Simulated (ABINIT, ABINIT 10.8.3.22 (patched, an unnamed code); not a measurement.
# A GW chain in ABINIT: LiCl (Fm-3m)

Wanted: ground state, empty states, screening and self-energy for LiCl (Fm-3m).

Main program and level: ABINIT 10.8.3.22 (patched build); LDA and many-body steps on it, plane waves.

The database entry behind the starting cell differs from later determinations by our own check (0.1 to 0.3 % short, probably kX units), so it need not match the best structure at ambient conditions.

### 1. Starting point

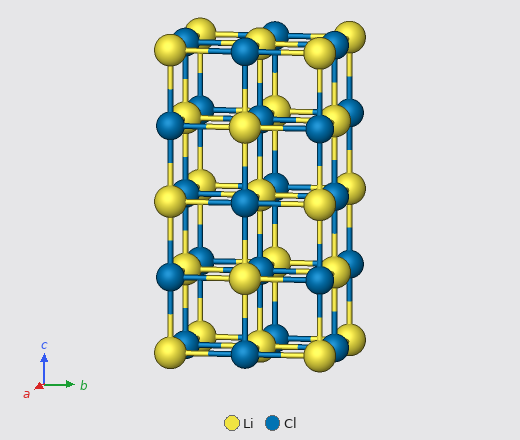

Start, viewed slightly off an axis; lithium yellow, chlorine blue. 1×1×2 cells are drawn. This picture shows the conventional cell, with its axes. Some periodic images of atoms are drawn too.

The cell and positions come from the Crystallography Open Database and are kept as given unless a step says otherwise.

### 2. Ground state

This step: ABINIT 10.8.3.22 (patched build); DFT, LDA, plane waves, norm-conserving pseudopotentials.

The ground-state density comes first.

The input, run.abi:

```
acell 3*1.0 Angstrom
rprim 
  0.000000000000 2.564770000000 2.564770000000
  2.564770000000 0.000000000000 2.564770000000
  2.564770000000 2.564770000000 -0.000000000000
ntypat 2
znucl 3 17
natom 2
typat 1 2
xred 
  0.000000000000 0.000000000000 0.000000000000
  0.500000000000 0.500000000000 0.500000000000
pp_dirpath "pseudos"
pseudos "Li.upf, Cl.upf"
ecut 33
ngkpt 8 8 8
nshiftk 1
shiftk 0 0 0
kptopt 1
chksymbreak 0
nband 10
occopt 1
tolvrs 1e-10
nstep 60
prtwf 0
optforces 0
optstress 0
indata_prefix "in"
outdata_prefix "out"
tmpdata_prefix "tmp"
```

Launch:

```console
abinit run.abi > log
```

Numbers of over 12 decimals in the logs are rounded to 6 here.

The log of the run:

```text
.Version 10.8.3.22 of ABINIT. v10.8.2 released Aug 2026.

 Symmetries : space group Fm -3 m (#225); Bravais cF (face-center cubic)
================================================================================
 Values of the parameters that define the memory need of the present run
     intxc =       0    ionmov =       0      iscf =       7    lmnmax =       6
     lnmax =       6     mgfft =      36  mpssoang =       3    mqgrid =    3001
     natom =       2  nloc_mem =       1    nspden =       1   nspinor =       1
    nsppol =       1      nsym =      48    n1xccc =    2501    ntypat =       2
    occopt =       1   xclevel =       1
-    mband =          10        mffmem =           1         mkmem =          29
       mpw =        2076          nfft =       46656          nkpt =          29
================================================================================
  Rough estimation (10% accuracy) of disk space for files :
================================================================================

--------------------------------------------------------------------------------
------------- Echo of variables that govern the present computation ------------
--------------------------------------------------------------------------------
 -outvars: echo values of preprocessed input variables --------
            acell      1.8897261259E+00  1.8897261259E+00  1.8897261259E+00 Bohr

      chksymbreak           0
             ecut      3.30000000E+01 Hartree
-          fftalg         112

              ixc       -1012
              kpt      0.00000000E+00  0.00000000E+00  0.00000000E+00
                       1.25000000E-01  0.00000000E+00  0.00000000E+00
                       2.50000000E-01  0.00000000E+00  0.00000000E+00
                       3.75000000E-01  0.00000000E+00  0.00000000E+00
                       5.00000000E-01  0.00000000E+00  0.00000000E+00
                       1.25000000E-01  1.25000000E-01  0.00000000E+00
                       2.50000000E-01  1.25000000E-01  0.00000000E+00
                       3.75000000E-01  1.25000000E-01  0.00000000E+00
                       5.00000000E-01  1.25000000E-01  0.00000000E+00
   [... 18 further rows ...]
                      -3.75000000E-01  5.00000000E-01  1.25000000E-01
                      -2.50000000E-01  5.00000000E-01  2.50000000E-01
         kptrlatt        8    0    0      0    8    0      0    0    8
          kptrlen      5.48342967E+01
P           mkmem          29
            natom           2
            nband          10
            ngfft          36      36      36
             nkpt          29
            nstep          60
             nsym          48
           ntypat           2
              occ      2.000000  2.000000  2.000000  2.000000  2.000000  0.000000
                       0.000000  0.000000  0.000000  0.000000
        optforces           0
        optstress           0
            prtwf           0
            rprim      0.0000000000E+00  2.5647700000E+00  2.5647700000E+00
[...]
spgroup         225

           tolvrs      1.00000000E-10

             xred      0.0000000000E+00  0.0000000000E+00  0.0000000000E+00
[...]
znucl        3.00000   17.00000

================================================================================

 chkinp: Checking input parameters for consistency.

================================================================================
== DATASET  1 ==================================================================
-   mpi_nproc: 1, omp_nthreads: -1 (-1 if OMP is not activated)

--- !DatasetInfo
iteration_state: {dtset: 1, }
dimensions: {natom: 2, nkpt: 29, mband: 10, nsppol: 1, nspinor: 1, nspden: 1, mpw: 2076, }
cutoff_energies: {ecut:  33.0, pawecutdg:  -1.0, }
electrons: {nelect:   1.00000000E+01, charge:   0.00000000E+00, occopt:   1.00000000E+00, tsmear:   1.00000000E-02, }

 Real(R)+Recip(G) space primitive vectors, cartesian coordinates (Bohr,Bohr^-1):
 R(1)=  0.0000000  4.8467129  4.8467129  G(1)= -0.1031627  0.1031627  0.1031627
 R(2)=  4.8467129  0.0000000  4.8467129  G(2)=  0.1031627 -0.1031627  0.1031627
 R(3)=  4.8467129  4.8467129  0.0000000  G(3)=  0.1031627  0.1031627 -0.1031627
 Unit cell volume ucvol=  2.2770464E+02 bohr^3
 Angles (23,13,12)=  6.00000000E+01  6.00000000E+01  6.00000000E+01 degrees

 getcut: wavevector=  0.0000  0.0000  0.0000  ngfft=  36  36  36
         ecut(hartree)=     33.000   => boxcut(ratio)=   2.03104

--- Pseudopotential description ------------------------------------------------
- Li Generated using ONCVPSP code by D. R. Hamann
-  3.00000   3.00000  180309                  znucl, zion, pspdat
12 -1012 1 -1 1944                            pspcod,pspxc,lmax,lloc,mmax
     nproj     2     2     0
  pspatm : epsatm=    2.61415252
         --- l  ekb(1:nproj) -->
[...]
pspatm: atomic psp has been read  and splines computed

- Cl Generated using ONCVPSP code by D. R. Hamann
- 17.00000   7.00000  180309                  znucl, zion, pspdat
12 -1012 2 -1 1016                            pspcod,pspxc,lmax,lloc,mmax
     nproj     2     2     2
  pspatm : epsatm=    8.88507506
         --- l  ekb(1:nproj) -->
[...]
2   -2.920207   -0.831515
 pspatm: atomic psp has been read  and splines computed

   1.14992276E+02                                ecore*ucvol(ha*bohr**3)
--------------------------------------------------------------------------------

_setup2: Arith. and geom. avg. npw (full set) are    2061.986    2061.975

================================================================================

--- !BeginCycle
iteration_state: {dtset: 1, }
solver: {iscf: 7, nstep: 60, nline: 4, wfoptalg: 0, }
tolerances: {tolvrs: 1.00E-10, }

     iter   Etot(hartree)      deltaE(h)  residm     vres2
 ETOT  1  -23.641098536152    -2.364E+01 9.250E-02 1.535E+01
 ETOT  2  -23.652893611482    -1.180E-02 5.402E-03 1.514E+00
 ETOT  3  -23.653220055011    -3.264E-04 5.006E-04 3.349E-02
 ETOT  4  -23.653223012686    -2.958E-06 3.313E-04 7.003E-04
 ETOT  5  -23.653223039321    -2.664E-08 1.223E-04 1.371E-06
 ETOT  6  -23.653223039481    -1.601E-10 1.546E-04 7.959E-08
 ETOT  7  -23.653223039489    -8.217E-12 5.053E-05 4.194E-10
 ETOT  8  -23.653223039489     9.592E-14 6.118E-05 3.813E-12

 At SCF step    8       vres2   =  3.81E-12 < tolvrs=  1.00E-10 =>converged.

--- !ResultsGS
iteration_state: {dtset: 1, }
comment   : Summary of ground state results
lattice_vectors:
- [  0.0000000,   4.8467129,   4.8467129, ]
- [  4.8467129,   0.0000000,   4.8467129, ]
- [  4.8467129,   4.8467129,  -0.0000000, ]
lattice_lengths: [   6.85429,    6.85429,    6.85429, ]
lattice_angles: [ 60.000,  60.000,  60.000, ] # degrees, (23, 13, 12)
lattice_volume:   2.2770464E+02
convergence: {deltae:  9.592E-14, res2:  3.813E-12, residm:  6.118E-05, diffor:  0.000E+00, }
etotal    :  -2.36532230E+01
entropy   :   0.00000000E+00
fermie    :   3.01875738E-03
cartesian_stress_tensor: null
pressure_GPa: null
xred      :
- [  0.0000E+00,   0.0000E+00,   0.0000E+00, Li]
- [  5.0000E-01,   5.0000E-01,   5.0000E-01, Cl]
cartesian_forces: null
force_length_stats: {min: null, max: null, mean: null, }

 Integrated electronic density in atomic spheres:
 ------------------------------------------------
 Atom  Sphere_radius  Integrated_density
    1        2.00000          2.18047985
    2        2.00000          5.05706502
================================================================================

 ----iterations are completed or convergence reached----

 Mean square residual over all n,k,spin=   38.223E-08; max=  61.179E-06
 reduced coordinates (array xred) for    2 atoms
       0.000000000000      0.000000000000      0.000000000000
       0.500000000000      0.500000000000      0.500000000000
 rms dE/dt=  0.0000E+00; max dE/dt=  0.0000E+00; dE/dt below (all hartree)
    1       0.000000000000      0.000000000000      0.000000000000
    2       0.000000000000      0.000000000000      0.000000000000

 cartesian coordinates (angstrom) at end:
    1      0.000000     0.000000     0.000000
    2      2.564770     2.564770     2.564770
 length scales=  1.889726125908  1.889726125908  1.889726125908 bohr
              =  1.000000000000  1.000000000000  1.000000000000 angstroms
 prteigrs : about to open file out_EIG
 Fermi (or HOMO) energy (hartree) =   0.00302   Average Vxc (hartree)=  -0.33947
 Eigenvalues (hartree) for nkpt=  29  k points:
 kpt#   1, nband= 10, wtk=  0.00195, kpt=  0.0000  0.0000  0.0000 (reduced coord)
  -1.55651   -0.48741    0.00302    0.00302    0.00302    0.22311    0.42866    0.42866
   0.42866    0.52251
 prteigrs : prtvol=0 or 1, do not print more k-points.

--- !EnergyTerms
iteration_state     : {dtset: 1, }
comment             : Components of total free energy in Hartree
kinetic             :  1.06959156467139E+01
hartree             :  3.74957798508215E+00
xc                  : -6.08154607058946E+00
Ewald energy        : -1.60774317274495E+01
psp_core            :  5.05006299991452E-01
local_psp           : -1.42268650828222E+01
non_local_psp       : -2.21788009041570E+00
total_energy        : -2.36532230394894E+01
total_energy_eV     : -6.43636988089882E+02
band_energy         : -4.31621796700374E+00

== END DATASET(S) ==============================================================
================================================================================

 -outvars: echo values of variables after computation  --------
           etotal     -2.3653223039E+01
            nband          10
             nkpt          29
          spgroup         225
 [... the other variables as echoed above ...]

 Calculation completed.
```

It took 15 s on 1 MPI rank of Arm Neoverse V1, shared host; peak memory 0.07 GiB.

This step gave:

| Quantity | Value |
| --- | --- |
| total energy | -643.6370 eV |
| gap | 5.989 eV |
| k of the valence top | 0, 0, 0 |
| k of the conduction bottom | 0, 0, 0 |
| least direct gap | 5.989 eV |

The gap is direct, at Γ.

### 3. Bands along the symmetry lines

The cheap functional maps the bands first; the places of the edges decide which points the dearer methods must see.

The input, run.abi:

```
acell 3*1.0 Angstrom
rprim 
  0.000000000000 2.564770000000 2.564770000000
  2.564770000000 0.000000000000 2.564770000000
  2.564770000000 2.564770000000 -0.000000000000
ntypat 2
znucl 3 17
natom 2
typat 1 2
xred 
  0.000000000000 0.000000000000 0.000000000000
  0.500000000000 0.500000000000 0.500000000000
pp_dirpath "pseudos"
pseudos "Li.upf, Cl.upf"
ecut 33
iscf -2
irdden 1
kptopt 0
nkpt 50
kpt 
  0.00000000 0.00000000 0.00000000
  0.06250000 0.00000000 0.06250000
  0.12500000 0.00000000 0.12500000
  0.18750000 0.00000000 0.18750000
  0.25000000 0.00000000 0.25000000
  0.31250000 0.00000000 0.31250000
  0.37500000 0.00000000 0.37500000
  0.43750000 0.00000000 0.43750000
  0.50000000 0.00000000 0.50000000
  0.51562500 0.03125000 0.51562500
  0.53125000 0.06250000 0.53125000
  0.54687500 0.09375000 0.54687500
  0.56250000 0.12500000 0.56250000
  0.57812500 0.15625000 0.57812500
  0.59375000 0.18750000 0.59375000
  0.60937500 0.21875000 0.60937500
  0.62500000 0.25000000 0.62500000
  0.37500000 0.37500000 0.75000000
  0.32812500 0.32812500 0.65625000
  0.28125000 0.28125000 0.56250000
  0.23437500 0.23437500 0.46875000
  0.18750000 0.18750000 0.37500000
  0.14062500 0.14062500 0.28125000
  0.09375000 0.09375000 0.18750000
  0.04687500 0.04687500 0.09375000
  0.00000000 0.00000000 0.00000000
  0.06250000 0.06250000 0.06250000
  0.12500000 0.12500000 0.12500000
  0.18750000 0.18750000 0.18750000
  0.25000000 0.25000000 0.25000000
  0.31250000 0.31250000 0.31250000
  0.37500000 0.37500000 0.37500000
  0.43750000 0.43750000 0.43750000
  0.50000000 0.50000000 0.50000000
  0.50000000 0.46875000 0.53125000
  0.50000000 0.43750000 0.56250000
  0.50000000 0.40625000 0.59375000
  0.50000000 0.37500000 0.62500000
  0.50000000 0.34375000 0.65625000
  0.50000000 0.31250000 0.68750000
  0.50000000 0.28125000 0.71875000
  0.50000000 0.25000000 0.75000000
  0.50000000 0.21875000 0.71875000
  0.50000000 0.18750000 0.68750000
  0.50000000 0.15625000 0.65625000
  0.50000000 0.12500000 0.62500000
  0.50000000 0.09375000 0.59375000
  0.50000000 0.06250000 0.56250000
  0.50000000 0.03125000 0.53125000
  0.50000000 0.00000000 0.50000000
istwfk *1
nband 12
nbdbuf 2
tolwfr 1e-08
nstep 40
prtwf 0
prtvol 0
indata_prefix "in"
outdata_prefix "out"
tmpdata_prefix "tmp"
```

Launch:

```console
abinit run.abi > log
```

The log of the run:

```text
.Version 10.8.3.22 of ABINIT. v10.8.2 released Aug 2026.

 Symmetries : space group Fm -3 m (#225); Bravais cF (face-center cubic)
[... echo of the input left out ...]
== DATASET  1 ==================================================================
-   mpi_nproc: 1, omp_nthreads: -1 (-1 if OMP is not activated)

--- !DatasetInfo
iteration_state: {dtset: 1, }
dimensions: {natom: 2, nkpt: 50, mband: 12, nsppol: 1, nspinor: 1, nspden: 1, mpw: 2085, }
cutoff_energies: {ecut:  33.0, pawecutdg:  -1.0, }
electrons: {nelect:   1.00000000E+01, charge:   0.00000000E+00, occopt:   1.00000000E+00, tsmear:   1.00000000E-02, }

 Real(R)+Recip(G) space primitive vectors, cartesian coordinates (Bohr,Bohr^-1):
 R(1)=  0.0000000  4.8467129  4.8467129  G(1)= -0.1031627  0.1031627  0.1031627
 R(2)=  4.8467129  0.0000000  4.8467129  G(2)=  0.1031627 -0.1031627  0.1031627
 R(3)=  4.8467129  4.8467129  0.0000000  G(3)=  0.1031627  0.1031627 -0.1031627
 Unit cell volume ucvol=  2.2770464E+02 bohr^3
 Angles (23,13,12)=  6.00000000E+01  6.00000000E+01  6.00000000E+01 degrees

 getcut: wavevector=  0.0000  0.0000  0.0000  ngfft=  36  36  36
         ecut(hartree)=     33.000   => boxcut(ratio)=   2.03104

--- Pseudopotential description ------------------------------------------------
- Li Generated using ONCVPSP code by D. R. Hamann
-  3.00000   3.00000  180309                  znucl, zion, pspdat
12 -1012 1 -1 1944                            pspcod,pspxc,lmax,lloc,mmax
     nproj     2     2     0
  pspatm : epsatm=    2.61415252
         --- l  ekb(1:nproj) -->
             0   -4.854561   -1.448487
             1   -2.179236   -0.444438
 pspatm: atomic psp has been read  and splines computed

- Cl Generated using ONCVPSP code by D. R. Hamann
- 17.00000   7.00000  180309                  znucl, zion, pspdat
12 -1012 2 -1 1016                            pspcod,pspxc,lmax,lloc,mmax
     nproj     2     2     2
  pspatm : epsatm=    8.88507506
         --- l  ekb(1:nproj) -->
             0    8.195043    0.715728
[...]
pspatm: atomic psp has been read  and splines computed

--------------------------------------------------------------------------------

================================================================================
 prteigrs : about to open file out_EIG
 Non-SCF case, kpt    1 (  0.00000  0.00000  0.00000), residuals and eigenvalues=
  7.96E-09  7.21E-09  1.41E-09  2.55E-09  5.12E-09  2.96E-09  4.89E-09  7.49E-09
  7.85E-09  6.22E-09  4.06E-05  3.70E-06
 -1.5565E+00 -4.8741E-01  3.0188E-03  3.0188E-03  3.0188E-03  2.2311E-01
  4.2866E-01  4.2866E-01  4.2866E-01  5.2225E-01  5.2314E-01  5.2502E-01
 Non-SCF case, kpt    2 (  0.06250  0.00000  0.06250), residuals and eigenvalues=
  4.23E-09  6.60E-09  1.71E-09  1.17E-09  6.35E-09  1.48E-09  6.60E-09  6.27E-09
  5.81E-09  2.73E-09  3.35E-05  7.15E-09
 -1.5565E+00 -4.8643E-01 -1.8612E-03  1.1805E-03  1.1805E-03  2.3014E-01
[...]
Non-SCF case, kpt    3 (  0.12500  0.00000  0.12500), residuals and eigenvalues=
  1.18E-09  7.93E-09  5.43E-09  1.04E-09  2.69E-09  1.02E-09  7.59E-09  6.80E-09
  5.09E-09  6.46E-09  2.11E-04  1.39E-08
[...]
Non-SCF case, kpt   49 (  0.50000  0.03125  0.53125), residuals and eigenvalues=
[...]
Non-SCF case, kpt   50 (  0.50000  0.00000  0.50000), residuals and eigenvalues=
[...]
-1.5563E+00 -4.5657E-01 -1.0689E-01 -3.8766E-02 -3.8766E-02  2.8169E-01
  2.9533E-01  4.4743E-01  5.0772E-01  5.0772E-01  6.0771E-01  6.6064E-01

--- !ResultsGS
iteration_state: {dtset: 1, }
comment   : Summary of ground state results
lattice_vectors:
- [  0.0000000,   4.8467129,   4.8467129, ]
- [  4.8467129,   0.0000000,   4.8467129, ]
- [  4.8467129,   4.8467129,  -0.0000000, ]
lattice_lengths: [   6.85429,    6.85429,    6.85429, ]
lattice_angles: [ 60.000,  60.000,  60.000, ] # degrees, (23, 13, 12)
lattice_volume:   2.2770464E+02
convergence: {deltae:  0.000E+00, res2:  0.000E+00, residm:  9.875E-09, diffor:  0.000E+00, }
etotal    :  -2.36532230E+01
entropy   :   0.00000000E+00
fermie    :   3.01875738E-03
cartesian_stress_tensor: null
pressure_GPa: null
xred      :
- [  0.0000E+00,   0.0000E+00,   0.0000E+00, Li]
- [  5.0000E-01,   5.0000E-01,   5.0000E-01, Cl]
cartesian_forces: null
force_length_stats: {min: null, max: null, mean: null, }

 Integrated electronic density in atomic spheres:
 ------------------------------------------------
 Atom  Sphere_radius  Integrated_density
[...]
================================================================================

 ----iterations are completed or convergence reached----

 Mean square residual over all n,k,spin=   47.210E-10; max=  98.754E-10
 reduced coordinates (array xred) for    2 atoms
       0.000000000000      0.000000000000      0.000000000000
       0.500000000000      0.500000000000      0.500000000000

 cartesian coordinates (angstrom) at end:
[...]
length scales=  1.889726125908  1.889726125908  1.889726125908 bohr
              =  1.000000000000  1.000000000000  1.000000000000 angstroms
 prteigrs : about to open file out_EIG
 Eigenvalues (hartree) for nkpt=  50  k points:
 kpt#   1, nband= 12, wtk=  1.00000, kpt=  0.0000  0.0000  0.0000 (reduced coord)
[...]
kpt#   2, nband= 12, wtk=  1.00000, kpt=  0.0625  0.0000  0.0625 (reduced coord)
[...]
kpt#   3, nband= 12, wtk=  1.00000, kpt=  0.1250  0.0000  0.1250 (reduced coord)
[...]
kpt#  49, nband= 12, wtk=  1.00000, kpt=  0.5000  0.0313  0.5313 (reduced coord)
  -1.55634   -0.45659   -0.10639   -0.03966   -0.03870    0.28279    0.29700    0.44598
   0.50009    0.50875    0.61496    0.65947
 kpt#  50, nband= 12, wtk=  1.00000, kpt=  0.5000  0.0000  0.5000 (reduced coord)
  -1.55634   -0.45657   -0.10689   -0.03877   -0.03877    0.28169    0.29533    0.44743
   0.50772    0.50772    0.60771    0.66064

== END DATASET(S) ==============================================================
================================================================================

 -outvars: echo values of variables after computation  --------
            nband          12
             nkpt          50
          spgroup         225
 [... the other variables as echoed above ...]

 Calculation completed.
```

The job ended after 15 s (1 MPI rank; peak memory 0.07 GiB).

This step gave:

```yaml
gap: 5.985 eV
k_of_the_valence_top: 0.0938, 0.0938, 0.1875
k_of_the_conduction_bottom: 0, 0, 0
least_direct_gap: 5.989 eV
```

The gap is 5.985 eV, −0.004 eV from the run before at this level.

Electronic bands along the path, in eV, zero at the top of the highest filled band; v1 is the highest filled band, c1 the lowest empty one:

```tsv
point	v4	v3	v2	v1	c1	c2	c3	c4
Γ	-13.35	0.00	0.00	0.00	5.99	11.58	11.58	11.58
X	-12.51	-2.99	-1.14	-1.14	7.58	7.95	12.09	13.73
U	-12.54	-2.57	-1.84	-0.86	7.75	9.63	11.11	11.39
jump to K	-12.54	-2.57	-1.84	-0.86	7.75	9.63	11.11	11.39
Γ	-13.35	0.00	0.00	0.00	5.99	11.58	11.58	11.58
L	-12.76	-2.90	-0.26	-0.26	6.39	9.14	9.14	12.66
W	-12.52	-2.20	-2.20	-1.09	9.26	9.77	10.11	10.11
X	-12.51	-2.99	-1.14	-1.14	7.58	7.95	12.09	13.73
```

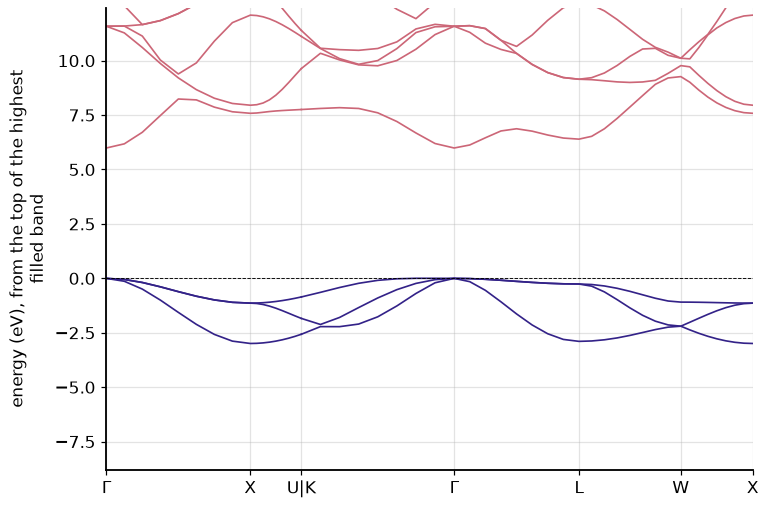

Electronic bands along the path; lines of filled and empty bands in two colours.

(Continued in part 2 of 2.)

[Paths, hosts, dates, memory and timing lines, banners, echoed tables and standing remarks are left out of the program output.]

[Logs are printed without paths, hosts, clocks, repeated set-up lines and the standing remarks that a program may print on its own settings, such as how far it seeks lower states.]

[Runs of the session that timed out or met a known fault of the program may be left out.]

[Hosts, paths, dates, database ids (printed as entryN), source tags and the programs' standing remarks are cut or masked in the printed files.]

[G0W0 gaps are taken among the corrected bands and points alone; a level outside them can change the order at an edge.]

[Where the unnamed code stands beside ABINIT at settings called matched, ABINIT's density can come from a denser mesh and the files from another edition; pairs whose starting gaps differed by over 0.03 eV were left out, so agreement reads better than it is.]
